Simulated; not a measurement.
# Magnetic order in a calculation of MnIr

MnIr in the tetragonal space group P4/mmm. Collinear spins, PBEsol. Red arrows stand for moments up, blue ones for moments down; the arrows' direction in space is only a way to draw them. Other atoms are drawn small. Thin lines mark a cell that repeats in the calculation.

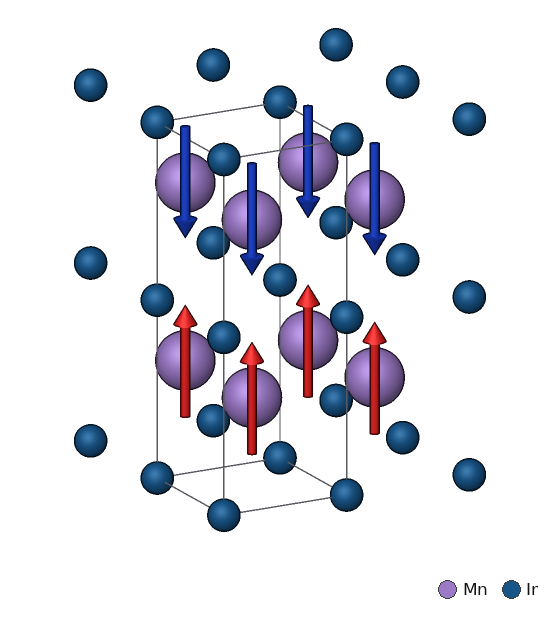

The Mn atoms carry 2.11 μB each, as the program attributes them to the atoms. Counted once each, as many moments point up as down, so the order is antiferromagnetic; the picture shows some atoms more than once. Seen from any one Mn atom, all four Mn at 2.73 Å are parallel; both Mn at 3.64 Å are antiparallel; all four Mn at 3.86 Å are parallel. One run doesn't tell whether another order has a lower energy.

Measured cost: 5.2 s on 4 threads of Arm Neoverse V2, shared host (SCF, PBEsol, spin-polarised, MnIr, 4 atoms, k-mesh 14×14×6, cutoff 420 eV).
